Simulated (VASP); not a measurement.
# Structure of InP

InP in the cubic space group F4̄3m; a = 5.896 Å. This is the relaxed structure, by vdW-DF in VASP.

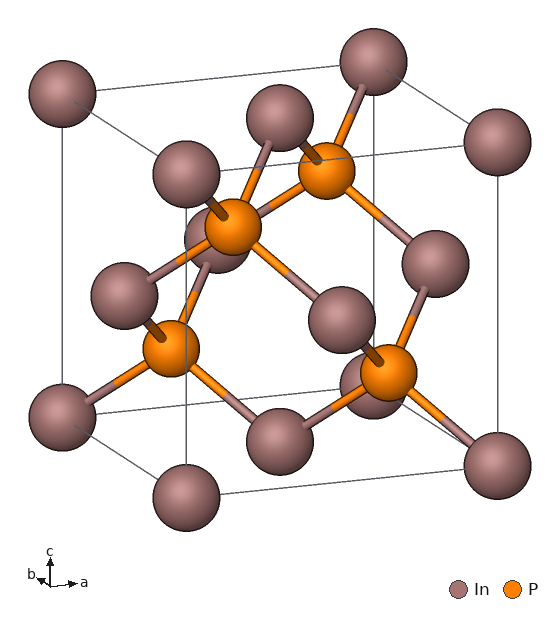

The picture shows more atoms than one cell owns: a corner is shared by eight cells, an edge by four and a face by two. That gives:

| element | place | drawn | share of each | atoms |
| --- | --- | --- | --- | --- |
| In | at a corner | 8 | 1/8 | 1 |
| In | on a face | 6 | 1/2 | 3 |
| P | inside | 4 | 1 | 4 |

So the cell holds 4 In and 4 P, which is four formula units of InP.

Its volume is 204.93 Å³ and the atoms in it weigh 583.17 u, so the density is 583.17 × 1.6605 / 204.93 = 4.73 g/cm³.

The run (VASP, cell relaxation, vdW-DF-cx, InP, 2 atoms, k-mesh 7×7×7, cutoff 520 eV) took 76 s on 2 MPI ranks of Intel Xeon 6975P-C (Granite Rapids), shared host.
